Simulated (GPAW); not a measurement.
SnS2 (Berndtite-2T), treated twice.

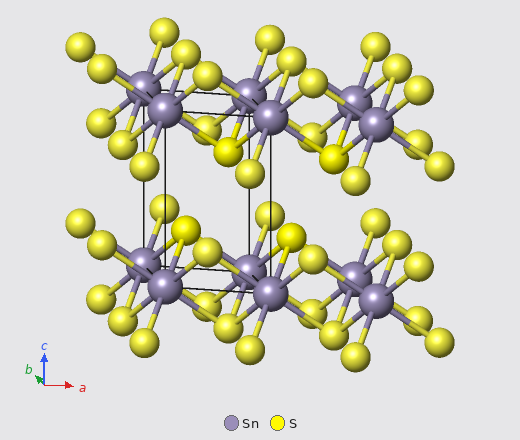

The structure (tin purple, sulfur yellow). 2×1×1 cells are drawn. Some periodic images of atoms are drawn too.

The database entry behind the starting cell differs from later determinations by our own check (c about 0.5 % short), so it need not match the best structure at ambient conditions.

```xyz
3
Lattice="3.6390 0.0000 0.0000 -1.8195 3.1515 0.0000 0.0000 0.0000 5.8680" Properties=species:S:1:pos:R:3 pbc="T T T"
Sn    0.0000    0.0000    0.0000
S     0.0000    2.1010    1.4670
S     1.8195    1.0505    4.4010
```

The cell and positions come from the Crystallography Open Database and are kept as given unless a step says otherwise.

The first (GPAW, G0W0 on PBE, PAW, 3×3×2 mesh, 152 bands, screening to 100 eV, Godby-Needs plasmon pole) moved the gap on the mesh from 1.92 eV to 2.84 eV.

What gap does the second give (GPAW, G0W0 on PBE, PAW, 3×3×2 mesh, 152 bands, screening to 100 eV, full frequency, Hilbert transform)?

2.85 eV, that is +0.004 eV from the first. These two treatments agree here; that need not hold for other pole counts or grids.

These stock PAW sets were not made for GW.

In the G0W0 run levels were corrected at 2 k points alone, so a gap called «on the mesh» is the least over those, and an edge elsewhere would be missed.

Measured cost of this study's runs, whether or not they are used above (GPAW, PBE, SnS2, 3 atoms, k-mesh 3×3×2, cutoff 450 eV), all on 4 MPI ranks of Arm Neoverse V1, shared host:

| run | bands | screening cutoff | frequencies | wall time |
| --- | --- | --- | --- | --- |
| states at fixed density | 162 | – | – | 11 s |
| G0W0 | 152 | 100 eV | plasmon pole | 16 s |
| G0W0 | 152 | 100 eV | full frequency | 46 s |

Each time is that of one step. Some steps read the files of earlier runs, which need not all be listed here.

[Paths, hosts, dates, memory and timing lines, banners, echoed tables and standing remarks are left out of the program output.]

[Logs are printed without paths, hosts, clocks, repeated set-up lines and the standing remarks that a program may print on its own settings, such as how far it seeks lower states.]

[Runs of the session that timed out or met a known fault of the program may be left out.]

[Hosts, paths, dates, database ids (printed as entryN), source tags and the programs' standing remarks are cut or masked in the printed files.]
